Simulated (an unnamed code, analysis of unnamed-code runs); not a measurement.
## The complex C_Si-V_C (Si site 1) axial in SiC (P6_3mc) at charge 0

Wanted: the geometry of C_Si-V_C (Si site 1) axial at charge 0 in SiC (P6_3mc), and the states that it brings. We take a cell of 256 host atoms with 1 site emptied and 1 C put on a site of the host.

Program: the unnamed code. Level of theory: plane-wave PAW DFT, PBE; relaxation and single points of a defect supercell. Results are calculated unless marked as measured.

**1. Starting point**

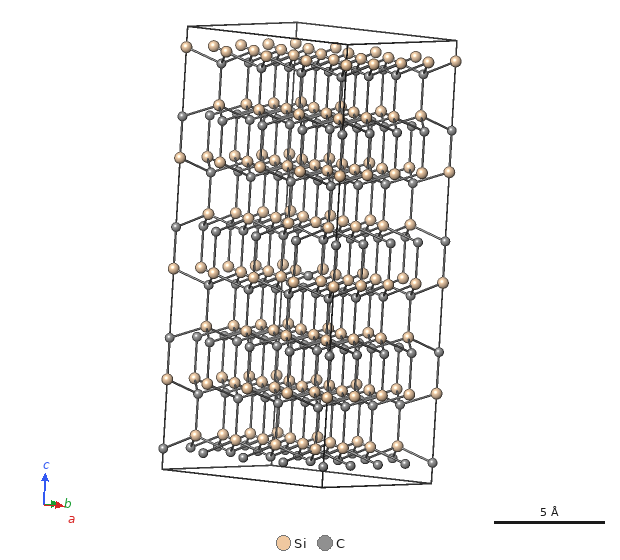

Start, viewed slightly off an axis; silicon light orange, carbon grey. Bonds to atoms that aren't drawn are left out. Some periodic images of atoms are drawn too.

The cell holds 255 atoms: 127 Si and 128 C. Cell: a = 12.377 Å, b = 12.377 Å, c = 20.258 Å, α = 90.0°, β = 90.0°, γ = 120.0°. It derives from SiC (space group P6_3mc). Nearest the centre at fractional (0.500, 0.500, 0.547): C164 at 0.95 Å, C104 at 2.38 Å, C168 at 2.38 Å, C88 at 2.38 Å, Si154 at 2.39 Å, Si170 at 2.39 Å, Si90 at 2.39 Å, Si100 at 3.24 Å.

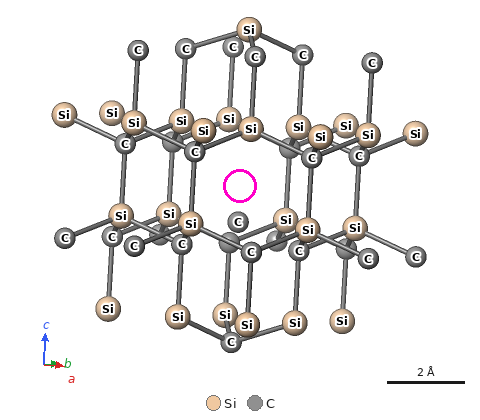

The atoms within 5 Å of the centre. A ring marks the centre wherever it is empty.

The host's dielectric constants go in as inputs: (7.02, 7.02, 7.32) for the electrons alone, (10.34, 10.34, 11.03) with the ions, computed on the host (DFPT, PBE).

The cell's shortest repeat is 12.4 Å.

**2. Relaxation, PBE**

Each atom starts 0.05 Å or so off its site in a random direction: a symmetric start keeps its symmetry, and would miss off-centre moves and Jahn–Teller distortions. Forces are taken at the zone centre alone.

q0.relax_smeared/input.yaml reads:

```yaml
crystal:
  lattice:
    - [3.09413765, 3.0e-08, 0.0]
    - [-1.54706885, 2.67960179, 0.0]
    - [0.0, 0.0, 10.12919871]
  atoms:
    - { symbol: Si, position: [0.0, 0.0, 0.49984858] }
    - { symbol: Si, position: [0.33333333, 0.66666667, 0.24990381] }
    - { symbol: Si, position: [0.66666667, 0.33333333, 0.74990381] }
    - { symbol: Si, position: [0.0, 0.0, 0.99984858] }
    - { symbol: C, position: [0.0, 0.0, 0.18730338] }
    - { symbol: C, position: [0.0, 0.0, 0.68730338] }
    - { symbol: C, position: [0.33333333, 0.66666667, 0.43794423] }
    - { symbol: C, position: [0.66666667, 0.33333333, 0.93794423] }
  supercell: [4, 4, 2]
  defects: [{ substitution: { at: 163, symbol: C } }, { vacancy: 172 }]
basis:
  ecutwfc: 420
  xc_grid: 2
hamiltonian:
  xc: pbe
kpoints:
  mp_grid: { grid: [1, 1, 1] }
scf:
  occupations: { method: fermi_dirac, width: 0.01 }
  max_iter: 60
output:
  forces: true
  charged_corrections:
    epsilon: [7.02, 7.02, 7.32]
    static_epsilon: [10.34, 10.34, 11.03]
    defect_position: [0.5, 0.5, 0.546788]
relax:
  f_tol: 0.01
  max_steps: 80
  random_displacement: { amplitude: 0.05, seed: 7160 }
checkpoint:
  write: "../q0.relax_smeared.run"
  compress: false
  write_wavefunctions: true
  write_every: 100000
```

On the command line:

```
> dft run input.yaml --threads 12 --pin off --max-ram 56524MiB --backend cuda --events-out ev --progress --plain --runs-dir out
```

Numbers of over 12 decimals in the logs are rounded to 6 here.

Output:

```text
Engine: dft, aarch64-unknown-linux-gnu
[...]
Pseudopotential: Si, paw, valence charge 4, recommended cutoff 420 eV (normal), Si.paw
Pseudopotential: C, paw, valence charge 4, recommended cutoff 420 eV (normal), C.paw
Functional definition: PBE
[...]
Crystal: 255 atoms, lattice volume = 2687.416 Å³
Basis set: ecut = 420 eV, 52633 PW (Γ), exchange–correlation on 180×180×288 points (8 copies of the dense FFT grid, shifted against one another)
Bands: 765, of which v1, the nominal top of the filled ones, is band 510 counted from 1 (509 counted from 0)
[...]
k-points: 1
[...]
Functional: x = pbe(κ = 0.804, μ = 0.219515), c = pbe(β = 0.066725)
[...]
SCF 1 converged in 6 iterations: F = -112897.028202 eV  dr2 = 1.61e-6
[...]
relax step   1: F+E_penalty+E_count = -112897.02820160 eV  Δ(F+E_penalty+E_count) = +0.000e0 eV  max|allowed force component| = 2.331e0 eV/Å  Δτ_max = 0.0000 Å  (6 SCF iters, dr2 threshold 2.50e-6 eV, [...]
[...]
preconditioner: auto → Resta (q_TF=auto, 2.322 Å⁻¹)  ε∞=4.8  [insulator: Δε(μ)=0.830 eV  Ē_g=11.745 eV  σ=0.010 eV  W_gap=1.00  n_scr=572 (ndim 8)  ℏωp=22.9 eV  f_vac=0.000  D(μ)=0.00/eV (n_scr^D=0)   [...]
[...]
relax step   5: F+E_penalty+E_count = -112905.84602885 eV  Δ(F+E_penalty+E_count) = -7.266e-2 eV  max|allowed force component| = 1.685e-1 eV/Å  Δτ_max = 0.0897 Å  (6 SCF iters, dr2 threshold 1.00e-4 e [...]
[...]
SCF 9 converged in 7 iterations: F = -112905.708329 eV  dr2 = 4.20e-7
[...]
SCF 10 converged in 10 iterations: F = -112905.861764 eV  dr2 = 6.83e-9
[...]
SCF 11 converged in 6 iterations: F = -112905.860514 eV  dr2 = 5.75e-6
[...]
SCF 17 converged in 6 iterations: F = -112905.874262 eV  dr2 = 1.45e-8
[...]
SCF converged after 6 iterations
[...]
```

Wall time 25 s (1 × NVIDIA GB200 with 12 threads of Arm Neoverse V2, shared host); peak memory 2.5 GiB.

Step by step:

| step | energy less that of the first step (eV) | largest force component (eV/Å) |
| --- | --- | --- |
| 1 | 0.0000 | 2.3305 |
| 9 | -8.6801 | 0.8189 |
| 17 | -8.8461 | 0.0039 |

Relaxation step 9 was tried and not accepted.

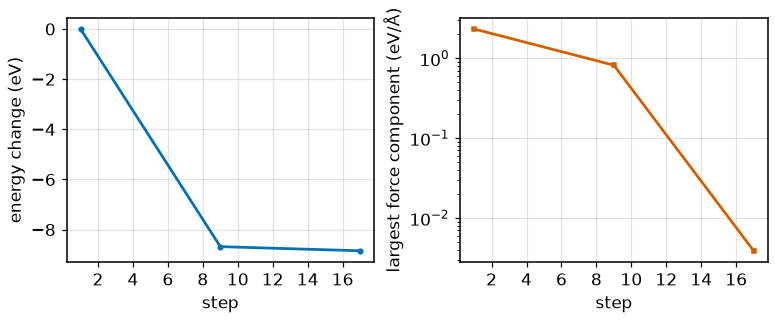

Energy and largest force along the relaxation.

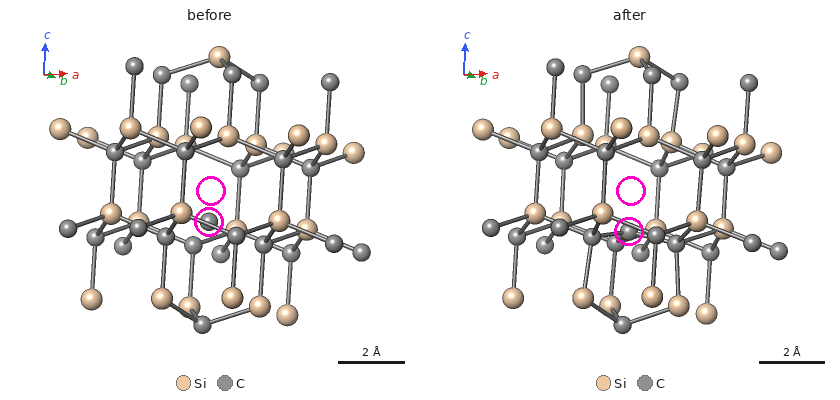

Before and after: the atoms that start within 5 Å of the centre. C164, which moves most, is ringed if it is among them. A ring with no atom in it marks the empty centre.

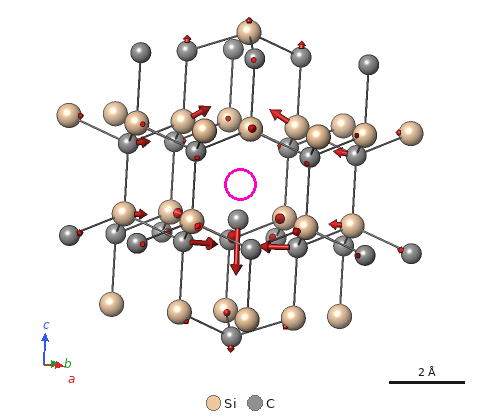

Displacements in the relaxation from the typed sites near the centre, exaggerated, the mean shift taken out; the longest in the cell stands for 0.33 Å. A ring marks the centre wherever it is empty.

The atoms that moved most (Å, from the sites as typed, ahead of the random displacement, the mean shift of all atoms taken out):

| atom | dx | dy | dz | length |
| --- | --- | --- | --- | --- |
| C164 | 0.049 | -0.028 | -0.326 | 0.331 |
| C104 | 0.221 | -0.128 | 0.034 | 0.258 |
| C88 | 0.020 | 0.222 | -0.009 | 0.223 |
| C168 | -0.182 | -0.128 | -0.009 | 0.223 |
| Si170 | -0.092 | -0.102 | 0.079 | 0.159 |
| Si90 | 0.043 | 0.131 | 0.079 | 0.159 |
| C93 | 0.039 | 0.095 | 0.014 | 0.104 |
| C252 | -0.063 | -0.081 | 0.014 | 0.104 |

The largest force component ends at 0.0039 eV/Å, within the tolerance of 0.01 eV/Å. The energy fell by 8.85 eV, counted from the randomly displaced start.

Neighbours of the ideal centre at the end:

| atom | distance (Å) |
| --- | --- |
| C164 | 1.275 |
| C104 | 2.172 |
| C168 | 2.226 |
| C88 | 2.228 |
| Si170 | 2.368 |
| Si90 | 2.370 |
| Si154 | 2.432 |
| C252 | 3.143 |
| Si243 | 3.144 |
| C93 | 3.146 |
| Si84 | 3.147 |
| Si179 | 3.153 |
| Si100 | 3.154 |
| Si227 | 3.186 |
| Si148 | 3.188 |

Among the atoms that came to bonding distance: C88–C164 1.57 Å (from 1.89); C104–C164 1.61 Å (from 1.89); C168–C164 1.57 Å (from 1.89).

**3. Single point on the relaxed structure**

Defect states can disperse in a cell of this size, so the energy is taken again at a 2×2×2 shifted mesh, on the relaxed structure. This run also reports how far each state near the gap is spread.

The sampling is now a 2×2×2 shifted mesh.

q0.point/input.yaml reads:

```yaml
crystal:
  checkpoint: "../q0.relax_smeared.run"
  host: checkpoint
basis:
  ecutwfc: 420
  xc_grid: 2
hamiltonian:
  xc: pbe
kpoints:
  mp_grid: { grid: [2, 2, 2], shift: [0.5, 0.5, 0.5] }
scf:
  occupations: { method: fermi_dirac, width: 0.01 }
  max_iter: 60
output:
  forces: true
  eigenvalues: true
  charged_corrections:
    epsilon: [7.02, 7.02, 7.32]
    static_epsilon: [10.34, 10.34, 11.03]
    defect_position: [0.5, 0.5, 0.546788]
  eigenstates: { localisation: true }
  populations: true
  band_densities: [{ bands: [v1, v1] }, { bands: [c1, c1] }]
  write_density: true
  write_potential: true
  volumetric_format: npy
  elf: true
checkpoint:
  read: "../q0.relax_smeared.run"
  write: "../q0.point.run"
  compress: false
  write_wavefunctions: false
  write_every: 100000
```

Output:

```text
Warning: at least one further symmetry operation maps every atom of the structure, as the run holds it, onto an atom to within 3.07e-5 (fractional), and is not used: no operation is sought that the at [...]
crystal.checkpoint: the structure is that of <dir>, a `relax` run, at its step 17: its result, under pbe at a charge of 0 e; 255 atoms read, 0 with a starting moment; crystal.structure_sha256 for this [...]
[...]
Crystal: 255 atoms, lattice volume = 2687.416 Å³
Basis set: ecut = 420 eV, 52633 PW (Γ), exchange–correlation on 180×180×288 points (8 copies of the dense FFT grid, shifted against one another)
[...]
SCF iter   2: F=—  HF=-112913.700740 eV  |F-HF|=—  |Δ(HF+E_count)|=   8.90e-2  Δρ=1.75e-3  dr2=7.26e-2  ethr=1.52e-4  ⟨swp⟩=2.0  Hψ=3540  notcnv=0  defer=17
[...]
SCF iter   4: F=—  HF=-112913.682467 eV  |F-HF|=—  |Δ(HF+E_count)|=   4.90e-3  Δρ=3.86e-4  dr2=8.13e-3  ethr=2.49e-6  ⟨swp⟩=2.0  Hψ=3231  notcnv=0  defer=983
[...]
SCF 1 converged in 9 iterations: F = -112913.688802 eV  dr2 = 8.86e-9
[...]
SCF converged after 9 iterations
[...]
spilling = 0.009684 (of n_electrons = 1020.000000)
--- Band densities, each state counted as filled ---
[...]
```

The job ended after 23 s (1 × NVIDIA GB200 with 12 threads; peak memory 7.4 GiB; 2.9 min of CPU time).

Under PBE at a 2×2×2 shifted mesh the largest force component on this structure is 0.29 eV/Å, so it isn't at rest in these settings.

States next to the filling edge at the first k-point, on the run's own zero (eigenstates.tsv). The participation number counts the atoms that a state is spread over, of 255; bands count from 0.

| spin | band | energy (eV) | occupation | participation | largest share on | share |
| --- | --- | --- | --- | --- | --- | --- |
| both | 504 | 8.894 | 2.00 | 173.1 | C175 | 0.01 |
| both | 505 | 8.932 | 2.00 | 162.6 | C134 | 0.01 |
| both | 506 | 8.970 | 2.00 | 163.4 | C136 | 0.01 |
| both | 507 | 9.050 | 2.00 | 175.3 | C5 | 0.01 |
| both | 508 | 9.096 | 2.00 | 167.4 | C6 | 0.01 |
| both | 509 | 11.034 | 2.00 | 11.1 | C164 | 0.26 |
| both | 510 | 11.289 | 0.00 | 12.7 | Si154 | 0.21 |
| both | 511 | 11.483 | 0.00 | 12.6 | Si170 | 0.18 |
| both | 512 | 12.059 | 0.00 | 216.9 | Si107 | 0.01 |
| both | 513 | 12.102 | 0.00 | 231.0 | Si2 | 0.01 |
| both | 514 | 12.204 | 0.00 | 221.0 | Si148 | 0.01 |

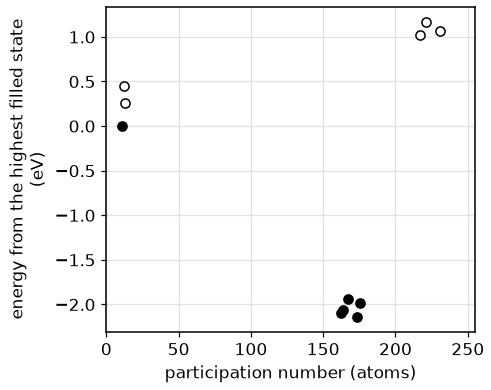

States next to the filling edge at the first k-point: energy against spread. Filled marks are occupied, open marks empty.

Under PBE at the first k-point of a 2×2×2 shifted mesh, the highest filled state is spread over 11 of 255 atoms, and the lowest empty one, 0.26 eV above it, is spread over 13 of 255 atoms.

**4. Summary of results**

| Quantity | Value |
| --- | --- |
| charge | 0 |
| total moment | none, the run has no spin polarisation |
| energy over the lowest state of this charge, uncorrected | 0.19 eV |
| energy gained in the first finished relaxation of this state as set up | 8.85 eV, from the randomly displaced start |
| largest displacement from the ideal sites | 0.33 Å |
| atoms nearest to the centre | C 1.28, C 2.17, C 2.23, C 2.23, Si 2.37, Si 2.37 Å |
| highest filled state at the first k-point | spread over 11 of 255 atoms |
| lowest empty state at the first k-point | 0.26 eV above it, spread over 13 of 255 atoms |

In words: At charge 0 the cell relaxes by 8.85 eV from its start (a figure that depends in part on that start) in its first finished relaxation; after the last one (PBE) atoms stand up to 0.33 Å from the ideal sites; at the first k-point the highest filled state is spread over 11 of 255 atoms and the lowest empty one lies 0.26 eV above it. place-levels (PBE) holds charge 0 at 2 μB (lowest) and 0 μB (0.19 eV over the lowest), and puts (+1/0) at 1.63 eV above the valence top, with a gap of 2.23 eV. Another run of this charge, with another spin or start, lies 0.19 eV lower under PBE at a 2×2×2 shifted mesh, a margin that sampling or further relaxation can turn. The energy fell by 8.846 eV from the randomly displaced start; against the sites as typed, C164 ends farthest off, by 0.33 Å, once the mean shift is taken out. Keep in mind: PBE makes the gap too small and tends to spread out bound carriers; force components of up to 0.29 eV/Å remain in a run at the final settings.

[Logs are printed without paths, hosts, clocks, repeated set-up lines and the standing remarks that a program may print on its own settings, such as how far it seeks lower states.]

[Hosts, paths, dates, database ids (printed as entryN), source tags and the programs' standing remarks are cut or masked in the printed files.]

[A defect's name tells the site on which it was built; relaxed atoms can leave that site.]

[For some hosts the program warned that the k-mesh of the response run may be too coarse for force constants and the static dielectric constant; such warnings are not shown here.]
